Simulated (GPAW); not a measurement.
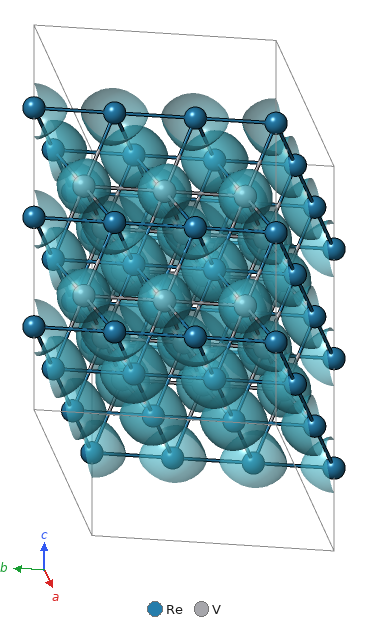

*V₂Re₃ (slab). Isosurface of the valence charge density (pseudo) at 0.6 e/Å³ (cyan), seen at an oblique angle. Sticks mark near contacts.*

Not relaxed (largest force 0.8 eV/Å); spin-polarised.

Computed with GPAW, Kohn-Sham DFT of a periodic cell, PBE, GPAW PAW data sets (gpaw-data 1.2.1).

How is the density connected at this value?

Answer. At this value the density breaks into separate islands; it holds about 70 % of the electrons treated as valence. It bridges none of the near contacts. It is pinched off along the sampled V–Re (2.60 Å), Re–Re (2.66 Å) and V–V (2.66 Å) contacts. On the grid the lowest density along these lines, outside the cores, is 0.4 e/Å³ (V–Re, 2.60 Å), 0.5 e/Å³ (Re–Re, 2.66 Å) and 0.27 e/Å³ (V–V, 2.66 Å).

Cost: the PBE single point behind this (5 atoms in its input) needed 6.2 min of wall time on one thread of Arm Neoverse V2. The host was shared, so the time is rough.
